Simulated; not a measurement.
## GaP (F-43m): modes against uniaxial strain along [110]

Wanted: the shifts of the zone-centre modes of GaP (F-43m) with strain.

Calculated with an electronic-structure code; DFT PBE, scalar-relativistic, plane waves, PAW; PAW set soft_1.

### Step 1. The starting structure

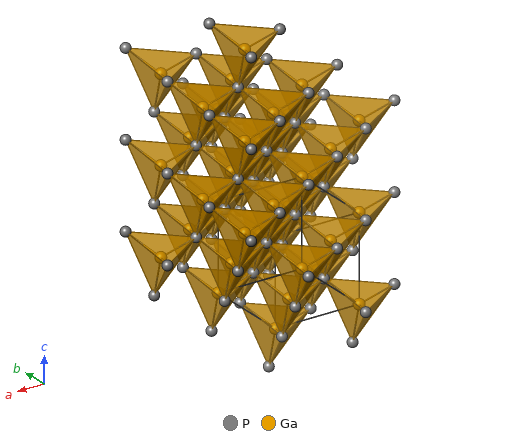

The cell as given, from a free direction (phosphorus grey, gallium orange). 1×2×2 cells are drawn. This picture shows the conventional cell, with its axes. Some periodic images of atoms are drawn too.

### Step 2. Relaxation

Harmonic phonons are second derivatives at a point where the forces vanish, and they are wanted at zero stress, so atoms and cell are relaxed first.

Input file input.yaml:

```yaml
crystal:
  lattice:
    - [0.0, 2.72525, 2.72525]
    - [2.72525, 0.0, 2.72525]
    - [2.72525, 2.72525, 0.0]
  atoms:
    - { symbol: P, position: [0.75, 0.75, 0.75] }
    - { symbol: Ga, position: [0.0, 0.0, 0.0] }
kpoints:
  mp_grid: { grid: [8, 8, 8] }
hamiltonian:
  xc: pbe
  pseudopotentials: { kind: paw, paw: { folder: soft_1 } }
scf:
  occupations: { method: gaussian, width: 0.02 }
output:
  forces: true
  stress: true
  eigenvalues: true
  write_density: true
  write_potential: true
  elf: true
  volumetric_format: npy
relax:
  adjacent_minimum: "off"
  f_tol: 0.005
  max_steps: 80
  cell: { stress_tol: 0.05 }
```

Started as:

```
$ dft run input.yaml --threads 4 --pin off --max-ram 10240MiB --backend cpu --events-out ev --progress --plain --runs-dir out
```

Numbers of over 12 decimals in the logs are rounded to 6 here.

What it wrote:

```text
Engine: dft, aarch64-unknown-linux-gnu
Pseudopotentials: kind: paw
Pseudopotential: P, paw, valence charge 5, recommended cutoff 420 eV (normal), soft_1/P.paw
Pseudopotential: Ga, paw, valence charge 13, recommended cutoff 420 eV (normal), soft_1/Ga.paw
Functional definition: PBE
  parameter kappa = 0.804
  parameter beta = 0.066725
  exchange = pbe_x(kappa = kappa, mu = beta*pi^2/3)
  correlation = pbe_c(beta = beta)
Crystal: 2 atoms, lattice volume = 40.481 Å³
Basis set: ecut = 420 eV, 749 PW (Γ), exchange–correlation on 54×54×54 points (8 copies of the dense FFT grid, shifted against one another)
Bands: 13, of which v1, the nominal top of the filled ones, is band 9 counted from 1 (8 counted from 0)
Symmetry: 24 space group operations
Space group: F-43m (ITA 216), of the structure as read, at distance tolerance 3.4e-5 Å
k-points: 29 of 512 (time reversal used)
Non-local potential: P, projectors of the file, l = 0: 2, l = 1: 2, l = 2: 1
Non-local potential: Ga, projectors of the file, l = 0: 2, l = 1: 2, l = 2: 3, l = 3: 1
PAW form: soft (Blöchl's): semilocal exchange-correlation on the pseudo side does not see the compensation charge
PAW one-centre angular grid: P, 110 points (default); XC on 64 Gauss nodes
PAW one-centre angular grid: Ga, 590 points (default); XC on 64 Gauss nodes
Initial density: superposition of atomic densities (chi_scale 0.1, normalization cell, long waves kept (reshape's long-wave potential 0.00 eV rms))
Initial wavefunctions: pseudopotential atomic-orbital guess
Functional: x = pbe(κ = 0.804, μ = 0.219515), c = pbe(β = 0.066725)
SCF iter   1: F=—  HF=-4539.700814 eV  |F-HF|=—  |Δ(HF+E_count)|=         —  Δρ=4.64e-2  dr2=7.02e-1  ethr=3.10e-3  ⟨swp⟩=6.3  Hψ=2614  notcnv=0
preconditioner: auto → none  [insulator: Δε(μ)=1.933 eV  Ē_g=15.339 eV  σ=0.020 eV  W_gap=1.00  n_scr=14 (ndim 8)  ℏωp=24.8 eV  f_vac=0.000  D(μ)=0.00/eV (n_scr^D=0)  ε∞_Penn≈3.6]
SCF iter   2: F=—  HF=-4539.559817 eV  |F-HF|=—  |Δ(HF+E_count)|=   1.41e-1  Δρ=2.17e-2  dr2=1.03e-1  ethr=3.10e-3  ⟨swp⟩=2.2  Hψ=763  notcnv=0
SCF iter   3: F=—  HF=-4539.556476 eV  |F-HF|=—  |Δ(HF+E_count)|=   3.34e-3  Δρ=5.67e-3  dr2=1.24e-2  ethr=5.70e-4  ⟨swp⟩=3.0  Hψ=755  notcnv=0
SCF iter   4: F=—  HF=-4539.553279 eV  |F-HF|=—  |Δ(HF+E_count)|=   3.20e-3  Δρ=2.21e-3  dr2=8.03e-4  ethr=6.91e-5  ⟨swp⟩=2.7  Hψ=782  notcnv=0
SCF iter   5: F=—  HF=-4539.552873 eV  |F-HF|=—  |Δ(HF+E_count)|=   4.06e-4  Δρ=4.58e-4  dr2=3.42e-5  ethr=4.46e-6  ⟨swp⟩=2.0  Hψ=748  notcnv=0
SCF iter   6: F=—  HF=-4539.552887 eV  |F-HF|=—  |Δ(HF+E_count)|=   1.42e-5  Δρ=4.03e-5  dr2=2.95e-7  ethr=1.90e-7  ⟨swp⟩=2.7  Hψ=605  notcnv=0
SCF iter   7: F=-4539.552887 eV  HF=-4539.552887 eV  |F-HF|=1.67e-8  |Δ(HF+E_count)|=   8.55e-8  Δρ=5.34e-6  dr2=8.82e-9  ethr=5.56e-10  ⟨swp⟩=11.0  Hψ=3000  notcnv=0
SCF 1 converged in 7 iterations: F = -4539.552887 eV  dr2 = 8.82e-9
  greatest PAW one-centre occupation: 0.994 electrons in one spin orbital (limit 2), on the Ga atom at site 1 (counted from 0), in its partial waves of l = 2
relax step   1: F+E_penalty+E_count = -4539.55288699 eV  Δ(F+E_penalty+E_count) = +0.000e0 eV  max|allowed force component| = 1.399e-16 eV/Å  Δτ_max = 0.0000 Å  P = +2.528 GPa  Ω = 40.481 Å³  (7 SCF iters, dr2 threshold 1.00e-7 eV, accepted)
Crystal: 2 atoms, lattice volume = 41.340 Å³
Basis set: ecut = 420 eV, 869 PW (Γ), exchange–correlation on 54×54×54 points (8 copies of the dense FFT grid, shifted against one another)
Initial density: handed on by an earlier stage of this run
Initial wavefunctions: those handed on with the density
iter 1 solved again at ethr=3.11e-6 eV; its pass at ethr=3.10e-3 eV (dr2=5.59e-4 eV) is discarded
SCF iter   1: F=—  HF=-4539.561560 eV  |F-HF|=—  |Δ(HF+E_count)|=         —  Δρ=1.05e-3  dr2=6.25e-4  ethr=3.11e-6  ⟨swp⟩=2.0  Hψ=2832  notcnv=0
preconditioner: auto → none  [insulator: Δε(μ)=1.604 eV  Ē_g=15.413 eV  σ=0.020 eV  W_gap=1.00  n_scr=14 (ndim 8)  ℏωp=24.5 eV  f_vac=0.013  D(μ)=0.00/eV (n_scr^D=0)  ε∞_Penn≈3.5]
SCF iter   2: F=—  HF=-4539.561460 eV  |F-HF|=—  |Δ(HF+E_count)|=   1.00e-4  Δρ=4.11e-4  dr2=7.23e-5  ethr=3.11e-6  ⟨swp⟩=2.0  Hψ=476  notcnv=0
SCF iter   3: F=—  HF=-4539.561467 eV  |F-HF|=—  |Δ(HF+E_count)|=   6.93e-6  Δρ=1.28e-4  dr2=6.97e-6  ethr=4.02e-7  ⟨swp⟩=2.6  Hψ=568  notcnv=0
SCF iter   4: F=—  HF=-4539.561469 eV  |F-HF|=—  |Δ(HF+E_count)|=   2.41e-6  Δρ=4.34e-5  dr2=5.23e-7  ethr=3.87e-8  ⟨swp⟩=2.0  Hψ=638  notcnv=0
SCF iter   5: F=-4539.561469 eV  HF=-4539.561469 eV  |F-HF|=8.36e-8  |Δ(HF+E_count)|=   6.78e-8  Δρ=1.50e-5  dr2=6.29e-8  ethr=1.11e-9  ⟨swp⟩=11.5  Hψ=3196  notcnv=0
SCF 2 converged in 5 iterations: F = -4539.561469 eV  dr2 = 6.29e-8
relax step   2: F+E_penalty+E_count = -4539.56146938 eV  Δ(F+E_penalty+E_count) = -8.582e-3 eV  max|allowed force component| = 5.378e-17 eV/Å  Δτ_max = 0.0000 Å  P = +0.760 GPa  Ω = 41.340 Å³  energy of the carried Pulay correction = -1.458e-4 eV  (5 SCF iters, dr2 threshold 2.00e-7 eV, accepted)
Crystal: 2 atoms, lattice volume = 41.721 Å³
iter 1 solved again at ethr=5.87e-7 eV; its pass at ethr=3.10e-3 eV (dr2=1.06e-4 eV) is discarded
SCF iter   1: F=—  HF=-4539.562367 eV  |F-HF|=—  |Δ(HF+E_count)|=         —  Δρ=4.53e-4  dr2=1.17e-4  ethr=5.87e-7  ⟨swp⟩=2.7  Hψ=2758  notcnv=0
preconditioner: auto → none  [insulator: Δε(μ)=1.581 eV  Ē_g=15.376 eV  σ=0.020 eV  W_gap=1.00  n_scr=14 (ndim 8)  ℏωp=24.4 eV  f_vac=0.011  D(μ)=0.00/eV (n_scr^D=0)  ε∞_Penn≈3.5]
SCF iter   2: F=—  HF=-4539.562345 eV  |F-HF|=—  |Δ(HF+E_count)|=   2.20e-5  Δρ=1.80e-4  dr2=1.39e-5  ethr=5.87e-7  ⟨swp⟩=2.0  Hψ=476  notcnv=0
SCF iter   3: F=—  HF=-4539.562348 eV  |F-HF|=—  |Δ(HF+E_count)|=   3.20e-6  Δρ=5.51e-5  dr2=1.33e-6  ethr=7.73e-8  ⟨swp⟩=2.4  Hψ=533  notcnv=0
SCF iter   4: F=-4539.562348 eV  HF=-4539.562349 eV  |F-HF|=9.69e-8  |Δ(HF+E_count)|=   6.20e-7  Δρ=1.75e-5  dr2=8.69e-8  ethr=1.11e-9  ⟨swp⟩=12.1  Hψ=3270  notcnv=0
SCF 3 converged in 4 iterations: F = -4539.562348 eV  dr2 = 8.69e-8
relax step   3: F+E_penalty+E_count = -4539.56234841 eV  Δ(F+E_penalty+E_count) = -8.790e-4 eV  max|allowed force component| = 4.510e-17 eV/Å  Δτ_max = 0.0000 Å  P = +0.039 GPa  Ω = 41.721 Å³  energy of the carried Pulay correction = -2.094e-4 eV  (4 SCF iters, dr2 threshold 2.00e-7 eV, accepted)
Initial wavefunctions: pseudopotential atomic-orbital guess (no wavefunctions were taken with the density)
iter 1 solved again at ethr=1.24e-6 eV; its pass at ethr=3.10e-3 eV (dr2=2.24e-4 eV) is discarded
SCF iter   1: F=—  HF=-4539.561802 eV  |F-HF|=—  |Δ(HF+E_count)|=         —  Δρ=2.83e-4  dr2=7.97e-7  ethr=1.24e-6  ⟨swp⟩=2.8  Hψ=3583  notcnv=0
eigensolver tolerance schedule: the retry pair's looser diagonalisation over-reported the residual by 279.95 of it (diagonalisation noise at 0.13 of the residual, at the tolerance the schedule requests for it); recorded, not acted on — ethr = c·dr2/N_el stays at c = 1.0e-1
preconditioner: auto → none  [insulator: Δε(μ)=1.582 eV  Ē_g=15.378 eV  σ=0.020 eV  W_gap=1.00  n_scr=14 (ndim 8)  ℏωp=24.4 eV  f_vac=0.011  D(μ)=0.00/eV (n_scr^D=0)  ε∞_Penn≈3.5]
SCF iter   2: F=—  HF=-4539.562372 eV  |F-HF|=—  |Δ(HF+E_count)|=   5.70e-4  Δρ=1.46e-4  dr2=4.53e-7  ethr=4.43e-9  ⟨swp⟩=2.5  Hψ=658  notcnv=0
SCF iter   3: F=—  HF=-4539.562530 eV  |F-HF|=—  |Δ(HF+E_count)|=   1.58e-4  Δρ=5.25e-5  dr2=5.39e-8  ethr=2.52e-9  ⟨swp⟩=2.0  Hψ=617  notcnv=0
SCF iter   4: F=—  HF=-4539.562554 eV  |F-HF|=—  |Δ(HF+E_count)|=   2.42e-5  Δρ=3.29e-6  dr2=1.28e-9  ethr=2.99e-10  ⟨swp⟩=2.0  Hψ=638  notcnv=0
SCF iter   5: F=—  HF=-4539.562554 eV  |F-HF|=—  |Δ(HF+E_count)|=   6.85e-8  Δρ=4.48e-7  dr2=6.80e-11  ethr=7.14e-12  ⟨swp⟩=2.0  Hψ=630  notcnv=0
SCF iter   6: F=-4539.562554 eV  HF=-4539.562554 eV  |F-HF|=1.23e-10  |Δ(HF+E_count)|=  1.24e-10  Δρ=1.80e-7  dr2=9.47e-12  ethr=1.00e-12  ⟨swp⟩=7.2  Hψ=1860  notcnv=0
SCF 4 converged in 6 iterations: F = -4539.562554 eV  dr2 = 9.47e-12
relax step   4: F+E_penalty+E_count = -4539.56255431 eV  Δ(F+E_penalty+E_count) = -2.059e-4 eV  max|allowed force component| = 6.303e-17 eV/Å  Δτ_max = 0.0000 Å  P = +0.039 GPa  Ω = 41.721 Å³  stress off target by 3.93e-2 GPa  SCF on the basis re-selected at this cell (its energy is not comparable with the rows above)  (6 SCF iters)
basis re-selected at this cell: Δ(F+E_penalty+E_count) = -2.059e-4 eV, ΔP = +0.000 GPa vs the last step (what re-selecting the basis moved, of the pressure what is left beyond the Pulay correction that the steps carried, after the strain that the cell walked since its last selection, with what the two solves' SCF thresholds leave and, on support functions, any second-order correction that the steps lacked; it is no m [...]
SCF converged after 6 iterations
Free energy (F): -4539.562554 eV
Harris-Foulkes:  -4539.562554 eV  (|F-HF|=1.23e-10)
Internal energy: -4539.562554 eV  (E = F + TS)
E sigma→0 (E₀):  -4539.562554 eV
Fermi energy:    7.489109 eV
--- Per-component energies (eV) ---
  E_band       = -63.934520
  E_kinetic    = 179.906204
  E_local      = -1695.860175  (includes V_loc(G=0)·N_el)
  E_nonlocal   = -60.228231
  E_hartree    = 1022.272569
  E_xc         = -135.916168
  E_vxc        = -116.597841  (∫ρ·V_xc dr)
  E_paw        = -2550.224697  (= ΣΔE_a)
  E_vpaw       = -415.699399  (= ΣTr[D̂ρ^β])
  E_aug_tail   = -0.000248  (compensation charges beyond the density's cutoff)
  E_ewald      = -1299.511809
  E_smearing   = -0.000000  (= −TS)
  E_closure    = 0.000000  (closes the sum)
  Σ components = -4539.562554   (vs F -4539.562554, Δ=0.00e0)
--- Forces (eV/Å), atoms counted from 1 ---
  atom   1  P      0.00000000    -0.00000000    -0.00000000
  atom   2  Ga    -0.00000000    -0.00000000    -0.00000000
  max |Σ_I F_I| component: 1.14e-16 eV/Å
--- Stress (GPa, compression-positive) ---
        0.039301       0.000000       0.000000
        0.000000       0.039301       0.000000
        0.000000       0.000000       0.039301
  P = ⅓ Tr σ = 0.0393 GPa (0.393 kbar)
--- Band table (eV; the first three rows and the last of 29) ---
  k-point 0: bands = [... 5 lower, -5.5706, 6.6981, 6.6981, 6.6981, 8.2799, 10.5906, 10.5906, 10.5906]
  k-point 1: bands = [... 5 lower, -5.3760, 5.0737, 6.4793, 6.4793, 8.9831, 10.9267, 10.9267, 11.1017]
  k-point 2: bands = [... 5 lower, -4.8252, 2.8889, 6.0637, 6.0637, 8.7509, 11.4228, 11.4228, 12.8929]
  k-point 28: bands = [... 5 lower, -2.6606, 0.2806, 3.2642, 3.4218, 11.3924, 11.4301, 12.7121, 12.8497]
--- Relaxed structure (3 steps of the walk, 3 accepted, 1 SCFs on fresh bases) ---
  F+E_penalty+E_count = -4539.56255431 eV   max|allowed force component| = 6.303e-17 eV/Å   (the final SCF, on the basis selected at the relaxed cell)
  cell:  # Å, volume = 41.7206 Å³
    - [0, 2.752792, 2.752792]
    - [2.752792, 0, 2.752792]
    - [2.752792, 2.752792, 0]
  atoms:
    - { symbol: P, position: [0.750000, 0.750000, 0.750000] }
    - { symbol: Ga, position: [0, 0, 0] }
```

The job ended after 2.5 s (4 threads of Arm Neoverse V1, shared host; peak memory 0.33 GiB; 8.8 s of CPU time).

Step by step:

```
step  energy less that of the first step (eV)  largest force component (eV/Å)  pressure (GPa)  volume (Å³)
   1                                   0.0000                          0.0000            2.53        40.48
   2                                  -0.0086                          0.0000            0.76        41.34
   3                                  -0.0095                          0.0000            0.04        41.72
  4*                                  -0.0097                          0.0000            0.04        41.72
```

Relaxation steps marked * repeat the geometry before them on a plane-wave basis chosen anew for their cell, so energy and pressure can jump there.

The run keeps the 24 symmetry operations that it works with, so distortions that break them were not tested.

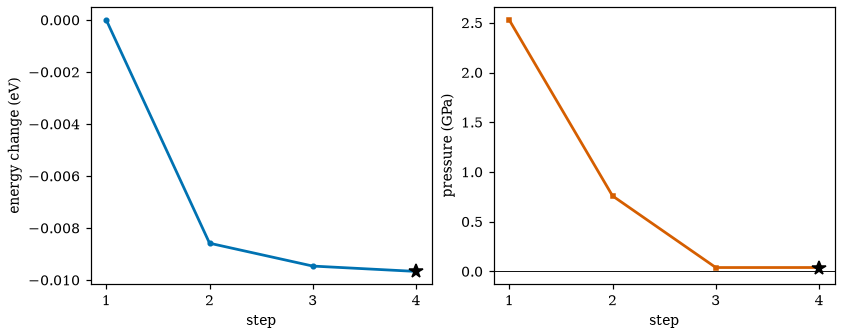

Energy and pressure along the relaxation. Stars mark steps on a basis chosen anew.

| conventional cell, symmetrised | before | after | change |
| --- | --- | --- | --- |
| a (Å) | 5.451 | 5.506 | +1.0 % |
| b (Å) | 5.451 | 5.506 | +1.0 % |
| c (Å) | 5.451 | 5.506 | +1.0 % |
| volume (Å³/atom) | 20.24 | 20.86 | +3.1 % |

The relaxed structure:

```cif
data_structure
_symmetry_space_group_name_H-M 'P 1'
_symmetry_Int_Tables_number 1
_cell_length_a 3.8930
_cell_length_b 3.8930
_cell_length_c 3.8930
_cell_angle_alpha 60.000
_cell_angle_beta 60.000
_cell_angle_gamma 60.000
_cell_volume 41.72
loop_
_atom_site_label
_atom_site_type_symbol
_atom_site_fract_x
_atom_site_fract_y
_atom_site_fract_z
_atom_site_occupancy
P1 P 0.75000 0.75000 0.75000 1
Ga2 Ga 0.00000 0.00000 0.00000 1
```

This step gave:

| Item | Value |
| --- | --- |
| pressure | 0.03930 GPa |
| gap on the k-mesh | 1.582 eV |
| volume per atom | 20.86 Å³ |

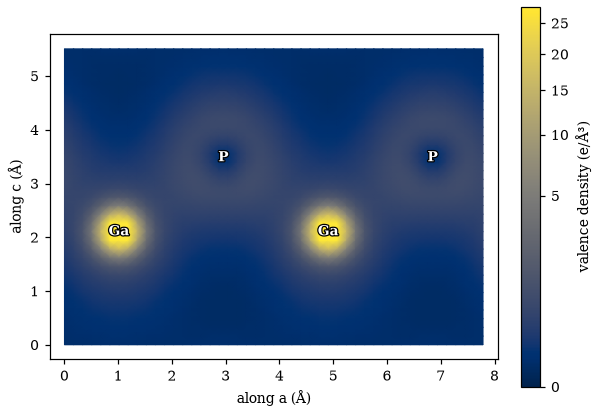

Valence density in the ac plane of a cell with a along [110], b along [-110] and c along [001] of the cube at fractional y = 0.000, with atoms of P and Ga within 0.2 Å of it. It is the smooth field of the valence electrons, not physical close to the nuclei. The map starts off the cell's origin, so that atoms lie inside it. The colour scale is stretched toward low values.

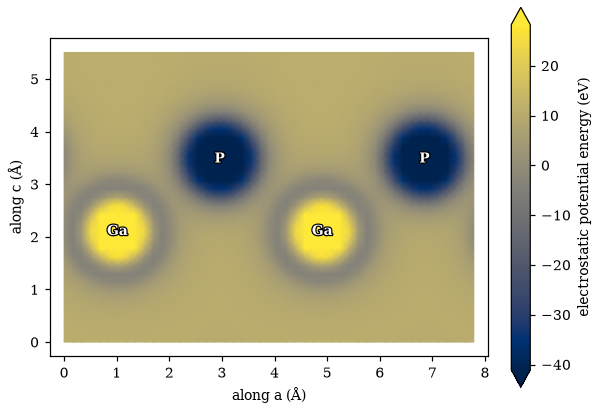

Electrostatic potential energy in the ac plane of a cell with a along [110], b along [-110] and c along [001] of the cube at fractional y = 0.000, with atoms of P and Ga within 0.2 Å of it. With pseudopotentials it is smooth inside the atoms' cores, unlike the true potential. The map starts off the cell's origin, so that atoms lie inside it.

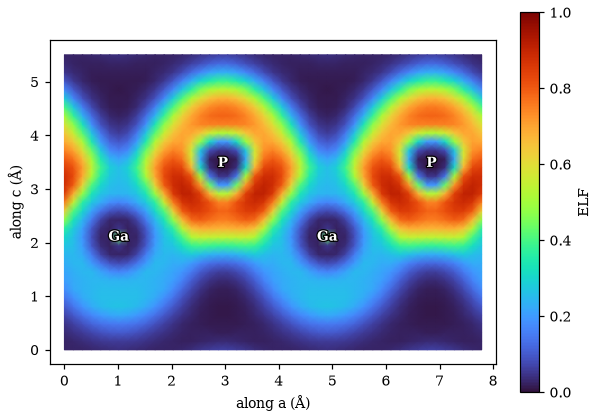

ELF in the ac plane of a cell with a along [110], b along [-110] and c along [001] of the cube at fractional y = 0.000, with atoms of P and Ga within 0.2 Å of it. It is the smooth field of the valence electrons, not physical close to the nuclei. The map starts off the cell's origin, so that atoms lie inside it.

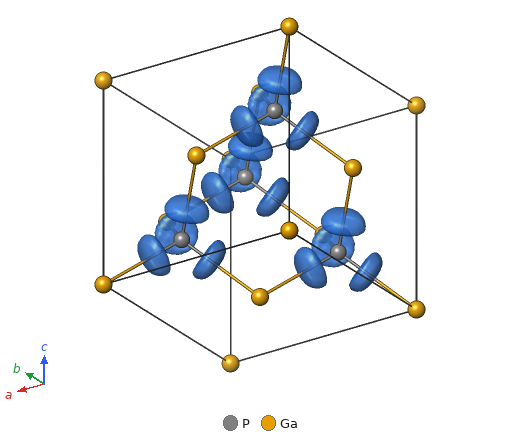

Surface of ELF = 0.83. Bonds to atoms that aren't drawn are left out.

In this step the volume went from 20.24 to 20.86 Å³/atom.

### Step 3. Tight relaxation

A first tight relaxation and response on 8×8×8 k points, not shown, drew a warning on the mesh, so the tight relaxation is repeated on 12×12×12 points.

Input file input.yaml:

```yaml
crystal:
  lattice:
    - [0.0, 2.7532599356, 2.7532599356]
    - [2.7532599356, 0.0, 2.7532599356]
    - [2.7532599356, 2.7532599356, 0.0]
  atoms:
    - { symbol: P, position: [0.75, 0.75, 0.75] }
    - { symbol: Ga, position: [0.0, 0.0, 0.0] }
kpoints:
  mp_grid: { grid: [12, 12, 12] }
hamiltonian:
  xc: pbe
  pseudopotentials: { kind: paw, paw: { folder: soft_1 } }
scf:
  occupations: { method: fixed }
output:
  forces: true
  stress: true
  eigenvalues: true
relax:
  adjacent_minimum: "off"
  f_tol: 0.001
  max_steps: 60
  cell: { stress_tol: 0.01 }
```

What it wrote:

```text
[...]
Crystal: 2 atoms, lattice volume = 41.742 Å³
Basis set: ecut = 420 eV, 869 PW (Γ), exchange–correlation on 54×54×54 points (8 copies of the dense FFT grid, shifted against one another)
Bands: 13, of which v1, the nominal top of the filled ones, is band 9 counted from 1 (8 counted from 0)
Symmetry: 24 space group operations
[...]
k-points: 72 of 1728 (time reversal used)
[...]
k-point 71: bands = [... 5 lower, -2.6672, 0.2760, 3.2593, 3.4170, 11.3851, 11.4205, 12.7038, 12.8426]
--- Relaxed structure (1 steps of the walk, 1 accepted, 1 SCFs on fresh bases) ---
[...]
cell:  # Å, volume = 41.7418 Å³
    - [0.0, 2.7532599356, 2.7532599356]
    - [2.7532599356, 0.0, 2.7532599356]
    - [2.7532599356, 2.7532599356, 0.0]
  atoms:
    - { symbol: P, position: [0.750000, 0.750000, 0.750000] }
    - { symbol: Ga, position: [0.0, 0.0, 0.0] }
[key lines of the parts left out:]
SCF converged after 7 iterations
Free energy (F): -4539.564940 eV
Fermi energy:    6.690326 eV
P = ⅓ Tr σ = 0.0065 GPa (0.065 kbar)
```

Wall time 2.8 s (4 threads); peak memory 0.36 GiB; 10 s of CPU time.

Little changed from the start: no atom moved by 0.005 Å and no cell edge by 0.1 %.

Numbers from this step:

| Property | Result |
| --- | --- |
| pressure | 0.006546 GPa |
| gap on the k-mesh | 1.578 eV |
| volume per atom | 20.87 Å³ |

The forces vanish by symmetry and the pressure is 0.007 GPa, within the tolerances set. The cell now holds 20.87 Å³/atom.

(Continued in part 2 of 3.)

[Logs are printed without paths, hosts, clocks, repeated set-up lines and the standing remarks that a program may print on its own settings, such as how far it seeks lower states.]

[Hosts, paths, dates, database ids (printed as entryN), source tags and the programs' standing remarks are cut or masked in the printed files.]
